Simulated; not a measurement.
**Mo_Al in Al2O3 (R-3c), charge −1**

How does the lattice of Al2O3 (R-3c) respond to Mo_Al at charge −1, and which states lie at the filling edge? The model is a cell of 80 host atoms with 1 Al taken out and 1 Mo put in.

Method: plane-wave PAW DFT, PBEsol; relaxation and single points of a defect supercell at fixed charge in a uniform background.

### Step 1. The starting structure

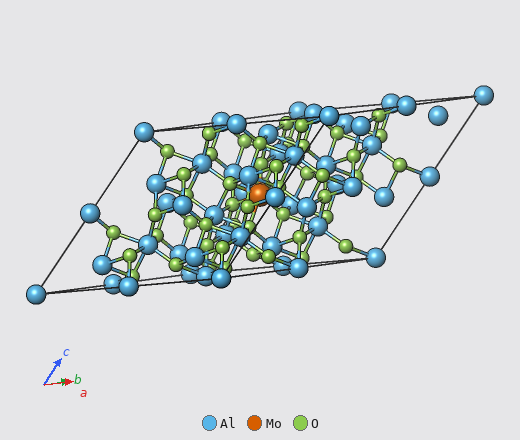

The starting structure, seen from a free direction (aluminium blue, molybdenum orange, oxygen green). Bonds to atoms that aren't drawn are left out. Some periodic images of atoms are drawn too.

The cell holds 80 atoms: 31 Al, 1 Mo and 48 O. Cell: a = 10.278 Å, b = 10.278 Å, c = 10.278 Å, α = 55.3°, β = 55.3°, γ = 55.3°. It derives from Al2O3 (space group R-3c). Nearest the centre at fractional (0.426, 0.426, 0.426): Mo2 at 0.00 Å, O49 at 1.86 Å, O20 at 1.86 Å, O26 at 1.86 Å, O47 at 1.97 Å, O25 at 1.97 Å, O18 at 1.97 Å, Al1 at 2.66 Å. The cell carries charge −1.

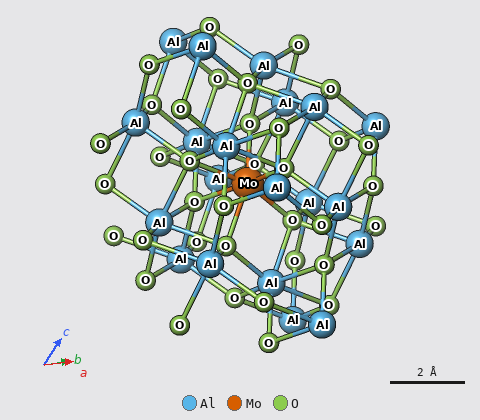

The atoms within 5 Å of the centre.

Screening for the image-charge correction: ε∞ = (3.29, 3.29, 3.26), ε0 = (9.66, 9.66, 11.75), from a response run on this crystal (DFPT, PBEsol) at that run's own cell.

The cell's shortest repeat is 9.5 Å.

The run is spin-polarised, with the moment locked to 4 μB.

### Step 2. Relaxation, PBEsol

Random displacements of about 0.05 Å break the site symmetry at the start, so that the relaxation can reach a distorted minimum if there is one. Forces are taken at one point at (¼, ¼, ¼). The cell holds 1 electron more than the neutral one, with a uniform background that keeps it neutral on the whole. The moment is locked at 4 μB to get this spin state; other moments, where tried, are runs of their own.

Contents of qm1_M4.relax/input.yaml:

```yaml
crystal:
  lattice:
    - [4.77330533, 2.75586912, 8.67524507]
    - [-4.77330533, 2.75586912, 8.67524507]
    - [0.0, -5.51173823, 8.67524507]
  atoms:
    - { symbol: Al, position: [0.3239766, 0.3239766, 0.3239766] }
    - { symbol: Mo, position: [0.4260234, 0.4260234, 0.4260234], spin: 4.0 }
    - { symbol: Al, position: [0.0739766, 0.0739766, 0.0739766] }
    - { symbol: Al, position: [0.1760234, 0.1760234, 0.1760234] }
    - { symbol: O, position: [0.22208415, 0.02791585, 0.375] }
    - { symbol: O, position: [0.47208415, 0.125, 0.27791585] }
    - { symbol: O, position: [0.02791585, 0.375, 0.22208415] }
    - { symbol: O, position: [0.375, 0.22208415, 0.02791585] }
    - { symbol: O, position: [0.125, 0.27791585, 0.47208415] }
    - { symbol: O, position: [0.27791585, 0.47208415, 0.125] }
    - { symbol: Al, position: [0.3239766, 0.3239766, 0.8239766] }
    - { symbol: Al, position: [0.4260234, 0.4260234, 0.9260234] }
    - { symbol: Al, position: [0.0739766, 0.0739766, 0.5739766] }
    - { symbol: Al, position: [0.1760234, 0.1760234, 0.6760234] }
    - { symbol: O, position: [0.22208415, 0.02791585, 0.875] }
    - { symbol: O, position: [0.47208415, 0.125, 0.77791585] }
    - { symbol: O, position: [0.02791585, 0.375, 0.72208415] }
    - { symbol: O, position: [0.375, 0.22208415, 0.52791585] }
    - { symbol: O, position: [0.125, 0.27791585, 0.97208415] }
    - { symbol: O, position: [0.27791585, 0.47208415, 0.625] }
    - { symbol: Al, position: [0.3239766, 0.8239766, 0.3239766] }
    - { symbol: Al, position: [0.4260234, 0.9260234, 0.4260234] }
    - { symbol: Al, position: [0.0739766, 0.5739766, 0.0739766] }
    - { symbol: Al, position: [0.1760234, 0.6760234, 0.1760234] }
    - { symbol: O, position: [0.22208415, 0.52791585, 0.375] }
    - { symbol: O, position: [0.47208415, 0.625, 0.27791585] }
    - { symbol: O, position: [0.02791585, 0.875, 0.22208415] }
    - { symbol: O, position: [0.375, 0.72208415, 0.02791585] }
    - { symbol: O, position: [0.125, 0.77791585, 0.47208415] }
    - { symbol: O, position: [0.27791585, 0.97208415, 0.125] }
    - { symbol: Al, position: [0.3239766, 0.8239766, 0.8239766] }
    - { symbol: Al, position: [0.4260234, 0.9260234, 0.9260234] }
    - { symbol: Al, position: [0.0739766, 0.5739766, 0.5739766] }
    - { symbol: Al, position: [0.1760234, 0.6760234, 0.6760234] }
    - { symbol: O, position: [0.22208415, 0.52791585, 0.875] }
    - { symbol: O, position: [0.47208415, 0.625, 0.77791585] }
    - { symbol: O, position: [0.02791585, 0.875, 0.72208415] }
    - { symbol: O, position: [0.375, 0.72208415, 0.52791585] }
    - { symbol: O, position: [0.125, 0.77791585, 0.97208415] }
    - { symbol: O, position: [0.27791585, 0.97208415, 0.625] }
    - { symbol: Al, position: [0.8239766, 0.3239766, 0.3239766] }
    - { symbol: Al, position: [0.9260234, 0.4260234, 0.4260234] }
    - { symbol: Al, position: [0.5739766, 0.0739766, 0.0739766] }
    - { symbol: Al, position: [0.6760234, 0.1760234, 0.1760234] }
    - { symbol: O, position: [0.72208415, 0.02791585, 0.375] }
    - { symbol: O, position: [0.97208415, 0.125, 0.27791585] }
    - { symbol: O, position: [0.52791585, 0.375, 0.22208415] }
    - { symbol: O, position: [0.875, 0.22208415, 0.02791585] }
    - { symbol: O, position: [0.625, 0.27791585, 0.47208415] }
    - { symbol: O, position: [0.77791585, 0.47208415, 0.125] }
    - { symbol: Al, position: [0.8239766, 0.3239766, 0.8239766] }
    - { symbol: Al, position: [0.9260234, 0.4260234, 0.9260234] }
    - { symbol: Al, position: [0.5739766, 0.0739766, 0.5739766] }
    - { symbol: Al, position: [0.6760234, 0.1760234, 0.6760234] }
    - { symbol: O, position: [0.72208415, 0.02791585, 0.875] }
    - { symbol: O, position: [0.97208415, 0.125, 0.77791585] }
    - { symbol: O, position: [0.52791585, 0.375, 0.72208415] }
    - { symbol: O, position: [0.875, 0.22208415, 0.52791585] }
    - { symbol: O, position: [0.625, 0.27791585, 0.97208415] }
    - { symbol: O, position: [0.77791585, 0.47208415, 0.625] }
    - { symbol: Al, position: [0.8239766, 0.8239766, 0.3239766] }
    - { symbol: Al, position: [0.9260234, 0.9260234, 0.4260234] }
    - { symbol: Al, position: [0.5739766, 0.5739766, 0.0739766] }
    - { symbol: Al, position: [0.6760234, 0.6760234, 0.1760234] }
    - { symbol: O, position: [0.72208415, 0.52791585, 0.375] }
    - { symbol: O, position: [0.97208415, 0.625, 0.27791585] }
    - { symbol: O, position: [0.52791585, 0.875, 0.22208415] }
    - { symbol: O, position: [0.875, 0.72208415, 0.02791585] }
    - { symbol: O, position: [0.625, 0.77791585, 0.47208415] }
    - { symbol: O, position: [0.77791585, 0.97208415, 0.125] }
    - { symbol: Al, position: [0.8239766, 0.8239766, 0.8239766] }
    - { symbol: Al, position: [0.9260234, 0.9260234, 0.9260234] }
    - { symbol: Al, position: [0.5739766, 0.5739766, 0.5739766] }
    - { symbol: Al, position: [0.6760234, 0.6760234, 0.6760234] }
    - { symbol: O, position: [0.72208415, 0.52791585, 0.875] }
    - { symbol: O, position: [0.97208415, 0.625, 0.77791585] }
    - { symbol: O, position: [0.52791585, 0.875, 0.72208415] }
    - { symbol: O, position: [0.875, 0.72208415, 0.52791585] }
    - { symbol: O, position: [0.625, 0.77791585, 0.97208415] }
    - { symbol: O, position: [0.77791585, 0.97208415, 0.625] }
  host:
    repeats: [2, 2, 2]
    atoms:
      - { symbol: Al, position: [0.6479532, 0.6479532, 0.6479532] }
      - { symbol: Al, position: [0.8520468, 0.8520468, 0.8520468] }
      # ... 8 more atoms of the perfect host
total_charge: -1
basis:
  ecutwfc: 420
  xc_grid: 2
hamiltonian:
  xc: pbesol
  pseudopotentials: { kind: paw, paw: { folder: soft_1 }, xc_functional: pbe }
kpoints:
  mp_grid: { grid: [1, 1, 1], shift: [0.25, 0.25, 0.25] }
magnetization:
  spin_polarized: true
  initial_magnetization: 4
  spin_locking: { lock_magnetization: hard }
scf:
  occupations: { method: fixed }
  max_iter: 80
output:
  forces: true
  charged_corrections:
    epsilon: [3.29, 3.29, 3.26]
    static_epsilon: [9.66, 9.66, 11.75]
    defect_position: [0.426023, 0.426023, 0.426023]
relax:
  f_tol: 0.02
  max_steps: 80
  random_displacement: { amplitude: 0.05, seed: 1572 }
checkpoint:
  write: "../qm1_M4.relax.run"
  compress: false
  write_wavefunctions: true
  write_every: 100000
```

Command:

```
dft run input.yaml --threads 4 --pin off --max-ram 15073MiB --backend cpu --events-out ev --progress --plain --runs-dir out
```

Numbers of over 12 decimals in the logs are rounded to 6 here.

The log of the run:

```text
[... repeated set-up lines and file paths are left out, and long positions are rounded to six places ...]
Engine: dft, aarch64-unknown-linux-gnu
Pseudopotentials: kind: paw
Pseudopotential: Al, paw, valence charge 3, recommended cutoff 420 eV (normal), soft_1/Al.paw
Pseudopotential: Mo, paw, valence charge 14, recommended cutoff 420 eV (normal), soft_1/Mo.paw
Pseudopotential: O, paw, valence charge 6, recommended cutoff 420 eV (normal), soft_1/O.paw
Functional definition: PBEsol
  exchange = pbesol_x
  correlation = pbesol_c
Crystal: 80 atoms, lattice volume = 684.717 Å³
Basis set: ecut = 420 eV, 13355 PW (Γ), exchange–correlation on 144×144×144 points (8 copies of the dense FFT grid, shifted against one another)
Bands: 280, of which v1, the nominal top of the filled ones, is band 198 counted from 1 (197 counted from 0)
Symmetry: 1 space group operations
k-points: 1
Non-local potential: Al, projectors of the file, l = 0: 2, l = 1: 2, l = 2: 1
Non-local potential: Mo, projectors of the file, l = 0: 3, l = 1: 2, l = 2: 2, l = 3: 1
Non-local potential: O, projectors of the file, l = 0: 2, l = 1: 2, l = 2: 1
PAW form: soft (Blöchl's): semilocal exchange-correlation on the pseudo side does not see the compensation charge
PAW frozen core: Al, regenerated for the run's functional, and the local potential with it (the file was generated under x = pbe(κ = 0.804, μ = 0.219515), c = pbe(β = 0.066725))
PAW frozen core: Mo, regenerated for the run's functional, and the local potential with it (the file was generated under x = pbe(κ = 0.804, μ = 0.219515), c = pbe(β = 0.066725))
PAW frozen core: O, regenerated for the run's functional, and the local potential with it (the file was generated under x = pbe(κ = 0.804, μ = 0.219515), c = pbe(β = 0.066725))
PAW one-centre angular grid: Al, 110 points (default); XC on 64 Gauss nodes
PAW one-centre angular grid: Mo, 590 points (default); XC on 64 Gauss nodes
PAW one-centre angular grid: O, 110 points (default); XC on 64 Gauss nodes
Initial density: superposition of atomic densities (chi_scale 0.1, normalization cell, long waves kept (reshape's long-wave potential 0.20 eV rms))
Starting moments: Σ|m| = 4 μB on 1 of 80 sites
Initial wavefunctions: pseudopotential atomic-orbital guess
Functional: x = pbesol(κ = 0.804, μ = 0.123457), c = pbesol(β = 0.046)
SCF iter   1: F=—  HF=-48202.692238 eV  |F-HF|=—  |Δ(HF+E_count)|=         —  Δρ=5.91e-2 (↑5.82e-2 ↓5.91e-2)  dr2=8.31e1  dr2_m=2.03e0  M=4.000 μB ∫|m|=4.070 μB  β_m=0.30  ethr=3.10e-3  ⟨swp⟩=5.5  Hψ=1701  notcnv=0  defer=156
preconditioner: auto → Resta (q_TF=auto, 2.490 Å⁻¹)  ε∞=3.4  [insulator: Δε(μ)=0.372 eV  Ē_g=18.103 eV  n_scr=174 (ndim 8)  ℏωp=28.0 eV  f_vac=0.000  ε∞_Penn≈3.4]
spin=Collinear: Resta preconditioning applied to the charge; magnetization (m = ρ↑ − ρ↓) channel mixes plain (no charge-response kernel on spin).
SCF iter   2: F=—  HF=-48185.726259 eV  |F-HF|=—  |Δ(HF+E_count)|=    1.70e1  Δρ=3.19e-2 (↑3.01e-2 ↓3.19e-2)  dr2=2.20e1  dr2_m=1.14e0  M=4.000 μB ∫|m|=4.067 μB  β_m=0.45  ethr=3.10e-3  ⟨swp⟩=2.5  Hψ=932  notcnv=0  defer=157
SCF iter   3: F=—  HF=-48180.271829 eV  |F-HF|=—  |Δ(HF+E_count)|=    5.45e0  Δρ=1.29e-2 (↑1.26e-2 ↓1.29e-2)  dr2=1.82e0  dr2_m=2.07e-1  M=4.000 μB ∫|m|=4.064 μB  β_m=0.67  ethr=3.10e-3  ⟨swp⟩=3.0  Hψ=813  notcnv=0  defer=157
SCF iter   4: F=—  HF=-48180.014942 eV  |F-HF|=—  |Δ(HF+E_count)|=   2.57e-1  Δρ=1.54e-3 (↑1.54e-3 ↓1.35e-3)  dr2=3.60e-2  dr2_m=5.16e-4  M=4.000 μB ∫|m|=4.065 μB  β_m=0.66  ethr=4.59e-4  ⟨swp⟩=2.5  Hψ=778  notcnv=0  defer=159
SCF iter   5: F=—  HF=-48180.016007 eV  |F-HF|=—  |Δ(HF+E_count)|=   1.07e-3  Δρ=5.18e-4 (↑5.18e-4 ↓4.59e-4)  dr2=3.26e-3  dr2_m=2.40e-4  M=4.000 μB ∫|m|=4.064 μB  β_m=0.77  ethr=9.09e-6  ⟨swp⟩=4.0  Hψ=812  notcnv=0  defer=160
SCF iter   6: F=—  HF=-48180.018635 eV  |F-HF|=—  |Δ(HF+E_count)|=   2.63e-3  Δρ=2.52e-4 (↑2.52e-4 ↓2.52e-4)  dr2=1.14e-3  dr2_m=2.29e-5  M=4.000 μB ∫|m|=4.063 μB  β_m=0.71  ethr=8.23e-7  ⟨swp⟩=2.0  Hψ=875  notcnv=0  defer=160
SCF iter   7: F=—  HF=-48180.018635 eV  |F-HF|=—  |Δ(HF+E_count)|=   5.99e-7  Δρ=4.88e-5 (↑4.19e-5 ↓4.88e-5)  dr2=4.50e-5  dr2_m=1.20e-6  M=4.000 μB ∫|m|=4.063 μB  β_m=0.83  ethr=2.88e-7  ⟨swp⟩=2.0  Hψ=772  notcnv=0  defer=160
SCF iter   8: F=-48180.018650 eV  HF=-48180.018652 eV  |F-HF|=2.30e-6  |Δ(HF+E_count)|=   1.72e-5  Δρ=1.80e-5 (↑1.80e-5 ↓1.80e-5)  dr2=7.66e-6  dr2_m=9.75e-8  M=4.000 μB ∫|m|=4.063 μB  ethr=2.53e-9  ⟨swp⟩=4.0  Hψ=1401  notcnv=0
SCF 1 converged in 8 iterations: F = -48180.018650 eV  dr2 = 7.66e-6
  greatest PAW one-centre occupation: 0.999 electrons in one spin orbital (limit 2), on the Mo atom at site 1 (counted from 0), in its partial waves of l = 0
relax step   1: F+E_penalty+E_count = -48180.01865014 eV  Δ(F+E_penalty+E_count) = +0.000e0 eV  max|allowed force component| = 5.178e0 eV/Å  Δτ_max = 0.0000 Å  (8 SCF iters, dr2 threshold 1.00e-5 eV, accepted)
[... the SCF cycles and remarks between the steps are left out from here to the last step ...]
relax step   2: F+E_penalty+E_count = -48182.86633247 eV  Δ(F+E_penalty+E_count) = -2.848e0 eV  max|allowed force component| = 1.596e0 eV/Å  Δτ_max = 0.1140 Å  (6 SCF iters, dr2 threshold 1.00e-4 eV, accepted)
relax step   3: F+E_penalty+E_count = -48183.85333396 eV  Δ(F+E_penalty+E_count) = -9.870e-1 eV  max|allowed force component| = 1.118e-1 eV/Å  Δτ_max = 0.0771 Å  (5 SCF iters, dr2 threshold 1.00e-4 eV, accepted)
relax step   4: F+E_penalty+E_count = -48183.85776313 eV  Δ(F+E_penalty+E_count) = -4.429e-3 eV  max|allowed force component| = 1.846e-2 eV/Å  Δτ_max = 0.0106 Å  (5 SCF iters, dr2 threshold 7.82e-7 eV, accepted)
iter 1 solved again at ethr=1.30e-10 eV; its pass at ethr=3.10e-3 eV (dr2=5.14e-7 eV) is discarded
SCF iter   1: F=—  HF=-48183.857763 eV  |F-HF|=—  |Δ(HF+E_count)|=         —  Δρ=5.17e-6 (↑5.17e-6 ↓5.15e-6)  dr2=5.14e-7  dr2_m=1.21e-8  M=4.000 μB ∫|m|=4.077 μB  β_m=0.30  ethr=1.30e-10  ⟨swp⟩=1.0  Hψ=1272  notcnv=0  defer=156
SCF iter   2: F=—  HF=-48183.857763 eV  |F-HF|=—  |Δ(HF+E_count)|=   4.62e-8  Δρ=3.07e-6 (↑2.99e-6 ↓3.07e-6)  dr2=2.01e-7  dr2_m=6.32e-9  M=4.000 μB ∫|m|=4.077 μB  β_m=0.49  ethr=1.30e-10  ⟨swp⟩=2.5  Hψ=771  notcnv=0  defer=156
SCF iter   3: F=-48183.857763 eV  HF=-48183.857763 eV  |F-HF|=3.70e-9  |Δ(HF+E_count)|=   1.06e-9  Δρ=1.24e-6 (↑1.16e-6 ↓1.24e-6)  dr2=3.92e-8  dr2_m=7.74e-10  M=4.000 μB ∫|m|=4.077 μB  ethr=2.53e-11  ⟨swp⟩=3.0  Hψ=1358  notcnv=0
SCF 5 converged in 3 iterations: F = -48183.857763 eV  dr2 = 3.92e-8
relax step   5: F+E_penalty+E_count = -48183.85776328 eV  Δ(F+E_penalty+E_count) = -1.529e-7 eV  max|allowed force component| = 1.849e-2 eV/Å  Δτ_max = 0.0000 Å  (3 SCF iters, accepted)
NSCF: frozen V_eff on 1 k-points
the band table was solved once a step of the walk had ended and its energy, with any forces and stress, was formed, with the checks that follow a solve (2877 applications of the Hamiltonian). They found nothing against the state; [...]
SCF converged after 3 iterations
Magnetization: 4.0000 μB (200.0000 up, 196.0000 down)
Absolute magnetization: 4.0837 μB (∫|ρ↑−ρ↓|, with the PAW one-centre terms)
Spin contamination: 0.0069 ħ² per cell (⟨S²⟩ above its minimum at these occupations)
Per-site moments (μB) at R_I (Å): [(0.00578872, 0.761693), (1.501505, 0.835935), (0.0036008, 0.766899), [... 77 left out ...]
Free energy (F): -48183.857763 eV
Harris-Foulkes:  -48183.857763 eV  (|F-HF|=3.70e-9)
Internal energy: -48183.857763 eV  (E = F + TS)
E sigma→0 (E₀):  -48183.857763 eV
Fermi energy:    13.470419 (↑ 14.134269, ↓ 7.780182) eV
--- Per-component energies (eV) ---
  E_band       = 360.903696
  E_kinetic    = 9525.838026
  E_local      = -17111.867628  (includes V_loc(G=0)·N_el)
  E_nonlocal   = 2978.798575
  E_hartree    = 6489.962078
  E_xc         = -4832.375653
  E_vxc        = -5622.984556  (∫ρ·V_xc dr)
  E_paw        = -24881.403909  (= ΣΔE_a)
  E_vpaw       = -2388.841863  (= ΣTr[D̂ρ^β])
  E_aug_tail   = 0.038068  (compensation charges beyond the density's cutoff)
  E_ewald      = -20355.343751
  E_core_change = 2.496431  (= ΣΔE_core)
  E_smearing   = -0.000000  (= −TS)
  E_closure    = -0.000000  (closes the sum)
  E_deformation_potential = -18.851580  (in the stress; not in F)
  Σ components = -48183.857763   (vs F -48183.857763, Δ=0.00e0)
--- Forces (eV/Å), atoms counted from 1 ---
  atom   1  Al    -0.00330352    -0.00134562    -0.00869760
  atom   2  Mo     0.00328552    -0.00007752     0.01171123
  [... 15 atoms left out ...]
  atom  18  O      0.00275145    -0.00102774    -0.00238909
  [... 1 atom left out ...]
  atom  20  O      0.00154986    -0.00846500    -0.00165966
  [... 4 atoms left out ...]
  atom  25  O     -0.00378776    -0.00278652    -0.00054336
  atom  26  O     -0.00831068     0.00359798    -0.00079675
  [... 20 atoms left out ...]
  atom  47  O     -0.00271675     0.00172388    -0.00210371
  [... 1 atom left out ...]
  atom  49  O      0.00486114     0.00505167    -0.00231114
  [... 3 atoms left out ...]
  atom  53  Al    -0.01030189     0.00612880     0.00831168
  [... 9 atoms left out ...]
  atom  63  Al     0.00096856    -0.01103603     0.00371540
  [... 17 atoms left out ...]
  max |Σ_I F_I| component: 7.26e-5 eV/Å
--- Charged-cell corrections in eV (Makov–Payne, q = -1.000 e, ε = [9.660, 9.660, 11.750]) ---
  F (periodic)     = -48183.857763  (uncorrected; the corrections below are reported, never added to it)
  E_corr1          = +0.228800  (monopole, q²α_M/2ε̄L, of the cell on which ε is isotropic)
  F Makov-Payne    = -48183.628964  (F + E_corr1; no measured alignment; for a localised charge, not one spread in a band: unchecked)
  no potential alignment in this run, which stands beside a crystal: run the host's input off dft write-host-input, and read the two finished runs by dft place-levels (neither reads a slab, a wire or a sheet, whose cell leaves a vacuum)
--- Band table (eV) ---
  k-point 0 ↑: bands = ["-50.6936", "-25.0754", "-25.0753", "-25.0468", [... 272 left out ...] "20.8202", "20.9421", "20.9542", "20.9580"]
  k-point 0 ↓: bands = ["-49.1297", "-23.3909", "-23.3908", "-23.3406", [... 272 left out ...] "20.9010", "20.9996", "21.0168", "21.0200"]
--- Relaxed structure (5 steps of the walk, 5 accepted, 0 SCFs on fresh bases) ---
  F+E_penalty+E_count = -48183.85776328 eV   max|allowed force component| = 1.849e-2 eV/Å
  atoms:
    - { symbol: Al, position: [0.322415, 0.322643, 0.322032] }
    - { symbol: Mo, position: [0.425996, 0.426275, 0.425663] }
    [... 15 atoms left out ...]
    - { symbol: O, position: [0.376718, 0.209231, 0.531036] }
    [... 1 atom left out ...]
    - { symbol: O, position: [0.263188, 0.475474, 0.642683] }
    [... 4 atoms left out ...]
    - { symbol: O, position: [0.208973, 0.531627, 0.376362] }
    - { symbol: O, position: [0.475206, 0.643291, 0.262856] }
    [... 20 atoms left out ...]
    - { symbol: O, position: [0.531407, 0.376965, 0.208626] }
    [... 1 atom left out ...]
    - { symbol: O, position: [0.643039, 0.263452, 0.474861] }
    [... 3 atoms left out ...]
    - { symbol: Al, position: [0.577977, 0.068876, 0.576090] }
    [... 9 atoms left out ...]
    - { symbol: Al, position: [0.576429, 0.578258, 0.068283] }
    [... 17 atoms left out ...]
```

Elapsed: 77 s, on 4 threads of Arm Neoverse V2, shared host; peak memory 2.4 GiB; 4.7 min of CPU time.

(Continued in part 2 of 2.)

[Logs are printed without paths, hosts, clocks, repeated set-up lines and the standing remarks that a program may print on its own settings, such as how far it seeks lower states.]

[Hosts, paths, dates, database ids (printed as entryN), source tags and the programs' standing remarks are cut or masked in the printed files.]

[A defect's name tells the site on which it was built; relaxed atoms can leave that site.]

[For some hosts the program warned that the k-mesh of the response run may be too coarse for force constants and the static dielectric constant; such warnings are not shown here.]
